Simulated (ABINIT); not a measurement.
# Bands of KBr along high-symmetry lines

KBr (space group Fm3̄m, No. 225), a = 6.600 Å. These bands were calculated in ABINIT with the LDA functional (a plane-wave cutoff of 871 eV). Dots are the computed points. Zero is the top of the valence band.

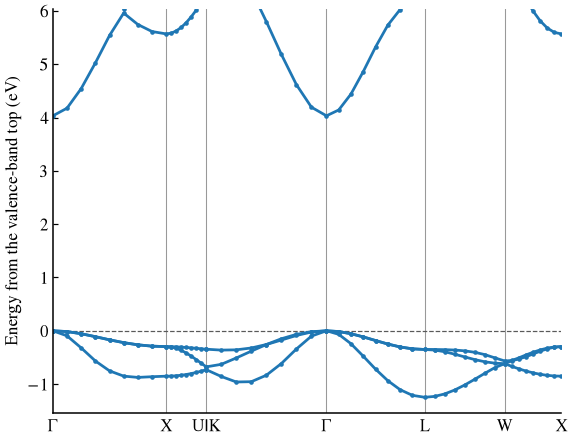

**Where on the path does the valence band peak?** At Γ.

**Where is the bottom of the conduction band?** At Γ.

**Is the gap on this path direct, and how large is it?** Direct, 4.03 eV.

Gaps from LDA tend to fall short of measured ones, often by a third or more. Spin–orbit coupling isn't included.

Measured cost of this study's runs, whether or not they are used above (ABINIT, LDA, KBr, 2 atoms, cutoff 32 Ha), all on 4 MPI ranks of Intel Xeon Platinum 8375C at 2.90GHz (Ice Lake), shared host:

| run | k-mesh | wall time |
| --- | --- | --- |
| SCF | 6×6×6 | 9.5 s |
| bands | – | 22 s |

Each time is that of one step. Some steps read the files of earlier runs, which need not all be listed here.
